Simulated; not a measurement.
# What a change does: single-point calculation on AlNi₃

System: AlNi₃ (4 atoms in the cell).
Method of the first run: DFT PBE, scalar-relativistic, plane waves, PAW, PAW set soft_1, no spin polarisation.

The structure derives from a Materials Project entry. Text and figures count atoms from 1; the logs count them from 0 in places.

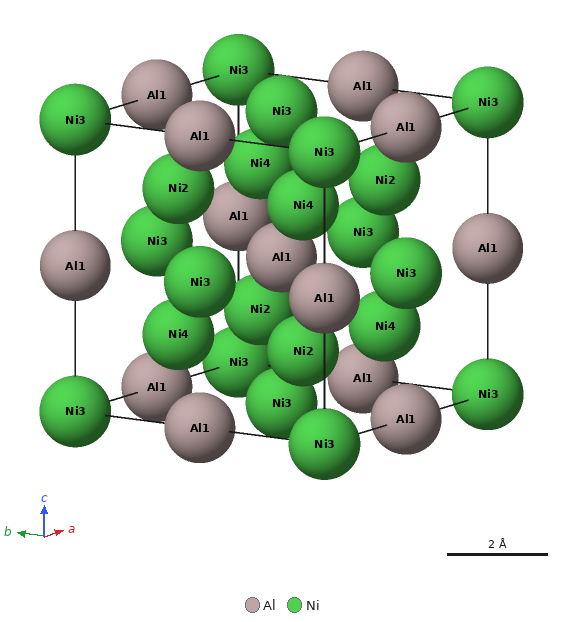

**Figure 1.** The structure as given in the input (spheres-only view of the cell 4 times as large as that of the calculation, set on its symmetry axes, seen at an oblique angle; atoms are numbered from 1 in the order of the input).

**Input, the first run**
```yaml
crystal:
  lattice:
    - [0.0, 2.9967371934, 2.9967371934]
    - [2.9967371934, 0.0, 2.9967371934]
    - [2.9967371934, 2.9967371934, 0.0]
  atoms:
    - { symbol: Al, position: [0.5, 0.5, 0.5] }
    - { symbol: Ni, position: [0.25, 0.25, 0.25] }
    - { symbol: Ni, position: [0.0, 0.0, 0.0] }
    - { symbol: Ni, position: [0.75, 0.75, 0.75] }
basis:
  ecutwfc: 520.0
kpoints:
  mp_grid: { grid: [14, 14, 14] }
hamiltonian:
  xc: pbe
  pseudopotentials: { kind: paw, paw: { folder: soft_1 } }
scf:
  occupations: { method: gaussian, width: 0.15 }
  lower_state_search: "off"
output:
  forces: true
  stress: true
  eigenvalues: true
```

Command:
```bash
dft run input.yaml --threads 4 --pin off --max-ram 8192MiB --backend cpu --events-out ev --progress --plain --runs-dir out
```

Hardware: 4 threads of Arm Neoverse N1, 98 GiB of memory available, shared host.

**Output, shortened to warnings, some set-up lines, iterations and results (the first run)**
```
Basis set: ecut = 520 eV, 1459 PW (Γ), exchange–correlation on 64×64×64 points (8 copies of the dense FFT grid, shifted against one another)
Symmetry: 48 space group operations
k-points: 104 of 2744
Initial density: superposition of atomic densities (chi_scale 0.1, normalization cell, long waves kept (reshape's long-wave potential 0.00 eV rms))
[...]
SCF iter   1: F=—  HF=-18058.633830 eV  |F-HF|=—  |Δ(HF+E_count)|=         —  Δρ=1.23e-1  dr2=6.51e0  ethr=3.10e-3  ⟨swp⟩=5.0  Hψ=12209  notcnv=0
SCF iter   2: F=—  HF=-18057.909421 eV  |F-HF|=—  |Δ(HF+E_count)|=   7.24e-1  Δρ=4.22e-2  dr2=1.24e0  ethr=3.10e-3  ⟨swp⟩=2.9  Hψ=6332  notcnv=0  defer=133
SCF iter   3: F=—  HF=-18057.669501 eV  |F-HF|=—  |Δ(HF+E_count)|=   2.40e-1  Δρ=1.89e-2  dr2=3.02e-1  ethr=2.18e-3  ⟨swp⟩=2.0  Hψ=4066  notcnv=0  defer=134
SCF iter   4: F=—  HF=-18057.602378 eV  |F-HF|=—  |Δ(HF+E_count)|=   6.71e-2  Δρ=5.71e-3  dr2=1.77e-2  ethr=5.29e-4  ⟨swp⟩=2.1  Hψ=5025  notcnv=0  defer=124
SCF iter   5: F=—  HF=-18057.596413 eV  |F-HF|=—  |Δ(HF+E_count)|=   5.96e-3  Δρ=2.39e-3  dr2=2.69e-3  ethr=3.11e-5  ⟨swp⟩=2.0  Hψ=3813  notcnv=0  defer=124
SCF iter   6: F=—  HF=-18057.596444 eV  |F-HF|=—  |Δ(HF+E_count)|=   3.04e-5  Δρ=3.57e-4  dr2=6.24e-5  ethr=4.73e-6  ⟨swp⟩=2.0  Hψ=4189  notcnv=0  defer=124
SCF iter   7: F=—  HF=-18057.596389 eV  |F-HF|=—  |Δ(HF+E_count)|=   5.51e-5  Δρ=2.14e-4  dr2=1.96e-5  ethr=1.09e-7  ⟨swp⟩=2.0  Hψ=5937  notcnv=0  defer=124
SCF iter   8: F=—  HF=-18057.596393 eV  |F-HF|=—  |Δ(HF+E_count)|=   4.66e-6  Δρ=6.94e-5  dr2=2.08e-6  ethr=3.43e-8  ⟨swp⟩=1.7  Hψ=3814  notcnv=0  defer=124
SCF iter   9: F=-18057.596393 eV  HF=-18057.596393 eV  |F-HF|=1.04e-8  |Δ(HF+E_count)|=   2.71e-7  Δρ=5.51e-6  dr2=1.45e-8  ethr=1.75e-10  ⟨swp⟩=7.9  Hψ=17370  notcnv=0
SCF 1 converged in 9 iterations: F = -18057.596393 eV  dr2 = 1.45e-8
SCF converged after 9 iterations
Free energy (F): -18057.596393 eV
Harris-Foulkes:  -18057.596393 eV  (|F-HF|=1.04e-8)
Internal energy: -18057.554160 eV  (E = F + TS)
E sigma→0 (E₀):  -18057.575277 eV
Entropy (-TS):   -0.042233 eV (-10.558 meV/atom)
Fermi energy:    12.574222 eV
--- Per-component energies (eV) ---
  E_band       = -1097.247559
  E_kinetic    = 1035.663508
  E_local      = -10653.318513  (includes V_loc(G=0)·N_el)
  E_nonlocal   = -338.411057
  E_hartree    = 5566.512154
  E_xc         = -372.137740
  E_vxc        = -460.400761  (∫ρ·V_xc dr)
  E_paw        = -5446.581940  (= ΣΔE_a)
  E_vpaw       = -1813.804949  (= ΣTr[D̂ρ^β])
  E_aug_tail   = 0.001214  (compensation charges beyond the density's cutoff)
  E_ewald      = -7849.281787
  E_smearing   = -0.042233  (= −TS)
  E_closure    = -0.000000  (closes the sum)
  Σ components = -18057.596393   (vs F -18057.596393, Δ=0.00e0)
--- Forces (eV/Å), atoms counted from 1 ---
  atom   1  Al    -0.00000000     0.00000000     0.00000000
  atom   2  Ni    -0.00000000    -0.00000000     0.00000000
  atom   3  Ni    -0.00000000     0.00000000     0.00000000
  atom   4  Ni    -0.00000000    -0.00000000     0.00000000
  max |Σ_I F_I| component: 3.24e-17 eV/Å
--- Stress (GPa, compression-positive) ---
      -20.200829      -0.000000      -0.000000
       -0.000000     -20.200829       0.000000
        0.000000      -0.000000     -20.200829
  P = ⅓ Tr σ = -20.2008 GPa (-202.008 kbar)
```

For the second run the input was changed thus:
```diff
-    - [0.0, 2.9967371934, 2.9967371934]
-    - [2.9967371934, 0.0, 2.9967371934]
-    - [2.9967371934, 2.9967371934, 0.0]
+    - [0.0, 2.9450746116, 2.9450746116]
+    - [2.9450746116, 0.0, 2.9450746116]
+    - [2.9450746116, 2.9450746116, 0.0]
```

Predict how the results change.

With the same functional and potentials, the second run lies 77.0 meV per atom lower. The pressure goes from −20.20 to −15.60 GPa. The volume per atom goes from 13.46 to 12.77 Å³. The cell is scaled evenly with the atoms at fixed fractional positions, so −ΔP/Δ ln V estimates the bulk modulus midway between the two volumes: about 88 GPa. The number of SCF iterations is the same. The plane waves at Γ go from 1459 to 1363.

**Output, shortened to warnings, some set-up lines, iterations and results (the second run)**
```
Basis set: ecut = 520 eV, 1363 PW (Γ), exchange–correlation on 64×64×64 points (8 copies of the dense FFT grid, shifted against one another)
Symmetry: 48 space group operations
k-points: 104 of 2744
Initial density: superposition of atomic densities (chi_scale 0.1, normalization cell, long waves kept (reshape's long-wave potential 0.00 eV rms))
[...]
SCF iter   1: F=—  HF=-18058.766640 eV  |F-HF|=—  |Δ(HF+E_count)|=         —  Δρ=1.09e-1  dr2=4.93e0  ethr=3.10e-3  ⟨swp⟩=5.0  Hψ=12432  notcnv=0
SCF iter   2: F=—  HF=-18058.185601 eV  |F-HF|=—  |Δ(HF+E_count)|=   5.81e-1  Δρ=3.87e-2  dr2=1.02e0  ethr=3.10e-3  ⟨swp⟩=3.0  Hψ=6429  notcnv=0  defer=131
SCF iter   3: F=—  HF=-18057.971520 eV  |F-HF|=—  |Δ(HF+E_count)|=   2.14e-1  Δρ=1.83e-2  dr2=2.63e-1  ethr=1.78e-3  ⟨swp⟩=2.0  Hψ=4007  notcnv=0  defer=131
SCF iter   4: F=—  HF=-18057.909073 eV  |F-HF|=—  |Δ(HF+E_count)|=   6.24e-2  Δρ=5.46e-3  dr2=1.44e-2  ethr=4.62e-4  ⟨swp⟩=2.1  Hψ=5035  notcnv=0  defer=122
SCF iter   5: F=—  HF=-18057.904393 eV  |F-HF|=—  |Δ(HF+E_count)|=   4.68e-3  Δρ=2.07e-3  dr2=2.05e-3  ethr=2.52e-5  ⟨swp⟩=2.0  Hψ=3830  notcnv=0  defer=122
SCF iter   6: F=—  HF=-18057.904414 eV  |F-HF|=—  |Δ(HF+E_count)|=   2.02e-5  Δρ=3.49e-4  dr2=5.07e-5  ethr=3.60e-6  ⟨swp⟩=2.0  Hψ=4314  notcnv=0  defer=122
SCF iter   7: F=—  HF=-18057.904377 eV  |F-HF|=—  |Δ(HF+E_count)|=   3.70e-5  Δρ=1.72e-4  dr2=1.21e-5  ethr=8.89e-8  ⟨swp⟩=2.0  Hψ=6344  notcnv=0  defer=123
SCF iter   8: F=—  HF=-18057.904383 eV  |F-HF|=—  |Δ(HF+E_count)|=   6.70e-6  Δρ=6.72e-5  dr2=1.80e-6  ethr=2.12e-8  ⟨swp⟩=1.6  Hψ=3672  notcnv=0  defer=123
SCF iter   9: F=-18057.904383 eV  HF=-18057.904383 eV  |F-HF|=2.65e-8  |Δ(HF+E_count)|=   2.07e-7  Δρ=7.54e-6  dr2=2.55e-8  ethr=1.75e-10  ⟨swp⟩=7.8  Hψ=16774  notcnv=0
SCF 1 converged in 9 iterations: F = -18057.904383 eV  dr2 = 2.55e-8
SCF converged after 9 iterations
Free energy (F): -18057.904383 eV
Harris-Foulkes:  -18057.904383 eV  (|F-HF|=2.65e-8)
Internal energy: -18057.865028 eV  (E = F + TS)
E sigma→0 (E₀):  -18057.884706 eV
Entropy (-TS):   -0.039355 eV (-9.839 meV/atom)
Fermi energy:    13.463457 eV
--- Per-component energies (eV) ---
  E_band       = -1052.461418
  E_kinetic    = 1039.114917
  E_local      = -10425.060586  (includes V_loc(G=0)·N_el)
  E_nonlocal   = -339.081578
  E_hartree    = 5474.007638
  E_xc         = -373.871606
  E_vxc        = -462.745106  (∫ρ·V_xc dr)
  E_paw        = -5446.000948  (= ΣΔE_a)
  E_vpaw       = -1812.706590  (= ΣTr[D̂ρ^β])
  E_aug_tail   = 0.001243  (compensation charges beyond the density's cutoff)
  E_ewald      = -7986.974109
  E_smearing   = -0.039355  (= −TS)
  E_closure    = -0.000000  (closes the sum)
  Σ components = -18057.904383   (vs F -18057.904383, Δ=0.00e0)
--- Forces (eV/Å), atoms counted from 1 ---
  atom   1  Al    -0.00000000     0.00000000     0.00000000
  atom   2  Ni     0.00000000     0.00000000     0.00000000
  atom   3  Ni     0.00000000     0.00000000    -0.00000000
  atom   4  Ni     0.00000000    -0.00000000    -0.00000000
  max |Σ_I F_I| component: 6.48e-17 eV/Å
--- Stress (GPa, compression-positive) ---
      -15.598943       0.000000       0.000000
        0.000000     -15.598943      -0.000000
        0.000000      -0.000000     -15.598943
  P = ⅓ Tr σ = -15.5989 GPa (-155.989 kbar)
```

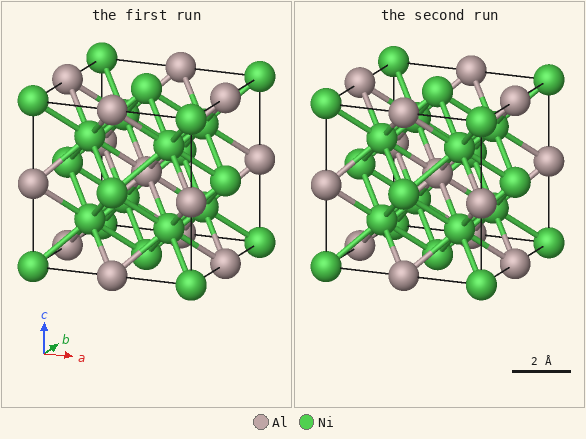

**Figure 2.** The two input geometries at one scale (ball-and-stick view of the cell 4 times as large as that of the calculation, set on its symmetry axes, seen slightly off an axis). No atom moves by more than 0.005 Å relative to the cell. The volume changes by −5.1 %, with a = b = c 5.993 → 5.890 Å (−1.7 %). Among the contacts that change: Ni–Ni 2.595 → 2.551 Å, Al–Ni 2.595 → 2.551 Å.

**The two runs side by side**

| quantity | the first run | the second run |
| --- | --- | --- |
| outcome | converged | converged |
| free energy per atom (eV) | −4514.3991 | −4514.4761 |
| energy per atom, smearing taken to zero (eV) | −4514.3938 | −4514.4712 |
| gap on the mesh (eV) | 0.00 | 0.00 |
| pressure (GPa) | −20.20 | −15.60 |
| volume per atom (Å³) | 13.46 | 12.77 |
| largest force (eV/Å) | 0.000 | 0.000 |
| SCF iterations | 9 | 9 |
| irreducible k-points | 104 | 104 |
| plane waves at Γ | 1459 | 1363 |
| wall time (shared host) | 7.7 s | 7.4 s |

For both runs: The run has no spin polarisation, so a magnetic state may lie lower. For the first run: The cell is under a tension of 20 GPa at this level, so it is not at its equilibrium volume. For the second run: The cell is under a tension of 15.6 GPa at this level, so it is not at its equilibrium volume.
